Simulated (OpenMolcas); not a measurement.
# Multiconfigurational calculation, with input and output: C²⁺

- system: C²⁺.
- method: state-averaged SS-CASPT2, IPEA shift 0.6, sigma2 shift 0.05 hartree, closed shells 1s correlated, active space 2 electrons in the shells 2s 2p 3s 3p, basis ANO-RCC-VDZP, DKH2 scalar Hamiltonian, spin-orbit coupling by RASSI with atomic mean-field integrals (OpenMolcas)

### Input
```
&GATEWAY
Coord
1

C 0.0 0.0 0.0
Basis=ANO-RCC-VDZP
Group=XYZ
NoMove
AngMom=0.0 0.0 0.0
AMFI
&SEWARD
&RASSCF
FileOrb=start.orb
Symmetry=1
Spin=3
nActEl=2 0 0
Inactive=1 0
Ras2=1 3
CIRoot=3 3 1
SDav=3
CIMx=300
Iter=120 100
PrWF=0.3
OrbListing=Nothing
MaxOrb=0
Atom
>>> COPY $Project.JobIph JOBPRE
&RASSCF
FileOrb=start.orb
Symmetry=1
Spin=3
nActEl=2 0 0
Inactive=1 0
Ras2=2 6
CIRoot=3 3 1
SDav=16
CIMx=300
Iter=120 100
PrWF=0.3
OrbListing=Nothing
MaxOrb=0
Atom
>>> COPY $Project.JobIph JOB001
&RASSCF
FileOrb=start.orb
Symmetry=1
Spin=1
nActEl=2 0 0
Inactive=1 0
Ras2=2 6
CIRoot=19 19 1
SDav=24
CIMx=300
Iter=120 100
PrWF=0.3
OrbListing=Nothing
MaxOrb=0
Atom
CIOnly
>>> COPY $Project.JobIph JOB002
&RASSCF
FileOrb=start.orb
Symmetry=2
Spin=3
nActEl=2 0 0
Inactive=1 0
Ras2=2 6
CIRoot=3 3 1
SDav=12
CIMx=300
Iter=120 100
PrWF=0.3
OrbListing=Nothing
MaxOrb=0
Atom
>>> COPY $Project.JobIph JOB003
&RASSCF
FileOrb=start.orb
Symmetry=2
Spin=1
nActEl=2 0 0
Inactive=1 0
Ras2=2 6
CIRoot=12 12 1
SDav=12
CIMx=300
Iter=120 100
PrWF=0.3
OrbListing=Nothing
MaxOrb=0
Atom
CIOnly
>>> COPY $Project.JobIph JOB004
&RASSI
NrOfJobIphs=4 3 1 3 3
1 2 3
1
1 2 3
1 2 3
IphNames
JOB001
JOB002
JOB003
JOB004
EJob
SpinOrbit
DIPRint=1.0
SOCoupling=1000.0
Subsets=2
MEES
Property=10
'ANGMOM' 1 'ANGMOM' 2 'ANGMOM' 3 'MLTPL  1' 1 'MLTPL  1' 2 'MLTPL  1' 3
'AMFI' 1 'AMFI' 2 'AMFI' 3 'MLTPL  2' 6
SOProperty=3
'ANGMOM' 1 'ANGMOM' 2 'ANGMOM' 3
>>> COPY JOB001 $Project.JobIph
&CASPT2
Multistate=3 1 2 3
Frozen=0 0
IPEA=0.6
Sig2=0.05
MaxIter=60
WThr=0.0 0.3 0.05
PrWF=0.5
NoMix
>>> COPY JOB002 $Project.JobIph
&CASPT2
Multistate=1 1
Frozen=0 0
IPEA=0.6
Sig2=0.05
MaxIter=60
WThr=0.0 0.3 0.05
PrWF=0.5
NoMix
>>> COPY JOB003 $Project.JobIph
&CASPT2
Multistate=3 1 2 3
Frozen=0 0
IPEA=0.6
Sig2=0.05
MaxIter=60
WThr=0.0 0.3 0.05
PrWF=0.5
NoMix
>>> COPY JOB004 $Project.JobIph
&CASPT2
Multistate=3 1 2 3
Frozen=0 0
IPEA=0.6
Sig2=0.05
MaxIter=60
WThr=0.0 0.3 0.05
PrWF=0.5
NoMix
```

The file start.orb holds starting orbitals from an earlier step. A driver script formed the levels outside the program, from RASSI's spin-orbit matrix and the CASPT2 energies (for multi-state variants, the effective Hamiltonian), averaged over the components of each term or state. The log and the time are those of the CASPT2 step.

Hardware: 1 thread of Arm Neoverse V2, 128 GiB of memory available, shared host.

Command:
```bash
OMP_NUM_THREADS=1 MOLCAS_MEM=2252 MOLCAS_PROJECT=a pymolcas a.inp > a.log  # once for each step of the input, in one work folder
```

### The program's output (extracts)
```
--- CASPT2 ---
Orbital specifications:
      -----------------------

      Symmetry species                           1   2
                                                ag  au
      Frozen orbitals                            0   0
      Inactive orbitals                          1   0
      Active orbitals                            2   6
      Secondary orbitals                         5   0
      Deleted orbitals                           0   0
      Number of basis functions                  8   6
Type of calculation                        MS-CASPT2
      Fock operator                              state-specific
      IPEA shift                                 0.60
      Real shift                                 0.00
      Imaginary shift                            0.00
      Sigma^2 regularizer                        0.05
      The input orbitals will be transformed to quasi-canonical
Reference energy:         -35.8577017029
      E2 (Non-variational):      -0.0061387743
      Shift correction:          -0.0000000003
      E2 (Variational):          -0.0061387746
      Total energy:             -35.8638404775
      Residual norm:              0.0000000406
      Reference weight:           0.99846
      Contributions to the CASPT2 correlation energy
      Active & Virtual Only:         -0.0040275430
      One Inactive Excited:          -0.0014916754
      Two Inactive Excited:          -0.0006195559
Reference energy:         -35.8577017029
      E2 (Non-variational):      -0.0061397464
      Shift correction:          -0.0000000003
      E2 (Variational):          -0.0061397467
      Total energy:             -35.8638414496
      Residual norm:              0.0000000407
      Reference weight:           0.99846
      Contributions to the CASPT2 correlation energy
      Active & Virtual Only:         -0.0040275438
      One Inactive Excited:          -0.0014926467
      Two Inactive Excited:          -0.0006195559
::    CASPT2 Root  1     Total energy:    -35.86384048
::    CASPT2 Root  2     Total energy:    -35.86384145
::    CASPT2 Root  3     Total energy:    -35.86383941
::    MS-CASPT2 Root  1     Total energy:    -35.86384145
::    MS-CASPT2 Root  2     Total energy:    -35.86384048
::    MS-CASPT2 Root  3     Total energy:    -35.86383941
--- CASPT2 ---
Orbital specifications:
      -----------------------

      Symmetry species                           1   2
                                                ag  au
      Frozen orbitals                            0   0
      Inactive orbitals                          1   0
      Active orbitals                            2   6
      Secondary orbitals                         5   0
      Deleted orbitals                           0   0
      Number of basis functions                  8   6
Type of calculation                        SS-CASPT2
      Fock operator                              state-specific
      IPEA shift                                 0.60
      Real shift                                 0.00
      Imaginary shift                            0.00
      Sigma^2 regularizer                        0.05
      The input orbitals will be transformed to quasi-canonical
Reference energy:         -36.4928683982
      E2 (Non-variational):      -0.0018745506
      Shift correction:           0.0000000001
      E2 (Variational):          -0.0018745505
      Total energy:             -36.4947429487
      Residual norm:              0.0000000343
      Reference weight:           0.99977
      Contributions to the CASPT2 correlation energy
      Active & Virtual Only:         -0.0005635418
      One Inactive Excited:          -0.0009720087
      Two Inactive Excited:          -0.0003390001
::    CASPT2 Root  1     Total energy:    -36.49474295
--- CASPT2 ---
Orbital specifications:
      -----------------------

      Symmetry species                           1   2
                                                ag  au
      Frozen orbitals                            0   0
      Inactive orbitals                          1   0
      Active orbitals                            2   6
      Secondary orbitals                         5   0
      Deleted orbitals                           0   0
      Number of basis functions                  8   6
Type of calculation                        MS-CASPT2
      Fock operator                              state-specific
      IPEA shift                                 0.60
      Real shift                                 0.00
      Imaginary shift                            0.00
      Sigma^2 regularizer                        0.05
      The input orbitals will be transformed to quasi-canonical
Reference energy:         -36.2496797650
      E2 (Non-variational):      -0.0055310587
      Shift correction:          -0.0000000206
      E2 (Variational):          -0.0055310792
      Total energy:             -36.2552108442
      Residual norm:              0.0000007736
      Reference weight:           0.99774
      Contributions to the CASPT2 correlation energy
      Active & Virtual Only:         -0.0043408931
      One Inactive Excited:          -0.0007877237
      Two Inactive Excited:          -0.0004024419
Reference energy:         -36.2496797650
      E2 (Non-variational):      -0.0055310569
      Shift correction:          -0.0000000206
      E2 (Variational):          -0.0055310774
      Total energy:             -36.2552108424
      Residual norm:              0.0000007736
      Reference weight:           0.99774
      Contributions to the CASPT2 correlation energy
      Active & Virtual Only:         -0.0043408913
      One Inactive Excited:          -0.0007877236
      Two Inactive Excited:          -0.0004024419
::    CASPT2 Root  1     Total energy:    -36.25521084
::    CASPT2 Root  2     Total energy:    -36.25521084
::    CASPT2 Root  3     Total energy:    -36.25521084
::    MS-CASPT2 Root  1     Total energy:    -36.25521084
::    MS-CASPT2 Root  2     Total energy:    -36.25521084
::    MS-CASPT2 Root  3     Total energy:    -36.25521084
--- CASPT2 ---
Orbital specifications:
      -----------------------

      Symmetry species                           1   2
                                                ag  au
      Frozen orbitals                            0   0
      Inactive orbitals                          1   0
      Active orbitals                            2   6
      Secondary orbitals                         5   0
      Deleted orbitals                           0   0
      Number of basis functions                  8   6
Type of calculation                        MS-CASPT2
      Fock operator                              state-specific
      IPEA shift                                 0.60
      Real shift                                 0.00
      Imaginary shift                            0.00
      Sigma^2 regularizer                        0.05
      The input orbitals will be transformed to quasi-canonical
Reference energy:         -35.9759909689
      E2 (Non-variational):      -0.0320196947
      Shift correction:           0.0000000000
      E2 (Variational):          -0.0320196947
      Total energy:             -36.0080106637
      Residual norm:              0.0000000019
      Reference weight:           0.98505
      Contributions to the CASPT2 correlation energy
      Active & Virtual Only:         -0.0299644793
      One Inactive Excited:          -0.0016314636
      Two Inactive Excited:          -0.0004237519
Reference energy:         -35.9759909689
      E2 (Non-variational):      -0.0320196961
      Shift correction:           0.0000000000
      E2 (Variational):          -0.0320196961
      Total energy:             -36.0080106651
      Residual norm:              0.0000000019
      Reference weight:           0.98505
      Contributions to the CASPT2 correlation energy
      Active & Virtual Only:         -0.0299644809
      One Inactive Excited:          -0.0016314633
      Two Inactive Excited:          -0.0004237519
::    CASPT2 Root  1     Total energy:    -36.00801066
::    CASPT2 Root  2     Total energy:    -36.00801067
::    CASPT2 Root  3     Total energy:    -36.00801065
::    MS-CASPT2 Root  1     Total energy:    -36.00801067
::    MS-CASPT2 Root  2     Total energy:    -36.00801066
::    MS-CASPT2 Root  3     Total energy:    -36.00801065
```

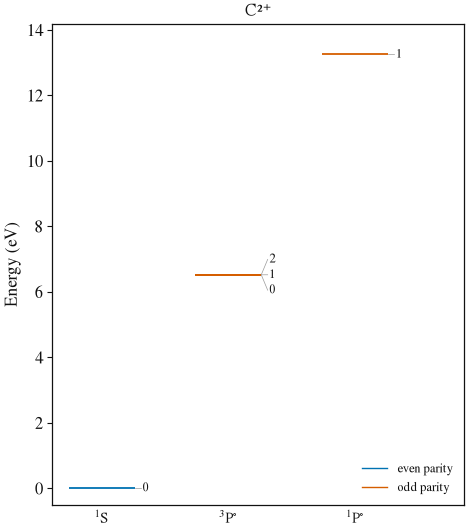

Level diagram of C III (C²⁺). The lowest level is 2s² ¹S₀. The first excited level, 2s 2p ³P°₀, lies at 6.51 eV. It is also the lowest level of opposite parity. The leading LS term holds 100 % of a level on average.

```
Configuration  Level  E (eV)
          2s²    ¹S₀       0
        2s 2p   ³P°₀   6.511
        2s 2p   ³P°₁   6.515
        2s 2p   ³P°₂   6.521
        2s 2p   ¹P°₁   13.24
```

### Key numbers

| quantity | value |
| --- | --- |
| outcome | converged |
| lowest level | 2s² ¹S₀ |
| first excited level | 2s 2p ³P°₀, 52,518 cm⁻¹ (measured: 52,367) |
| energy of the lowest spin-free term | −36.49474 hartree |
| energy of the lowest spin-orbit level | −36.49474 hartree |
| CASPT2 correlation energy | −0.0019 hartree |
| largest spread among components of a term | 0.4 cm⁻¹ |
| lowest reference weight | 0.985 |
| wall time | 1.4 s |

### Remarks

The run is of multi-state type; this report uses its single-state energies. Caveats: extra active shells serve correlation only, their own levels not computed; only configurations of the active space are included.
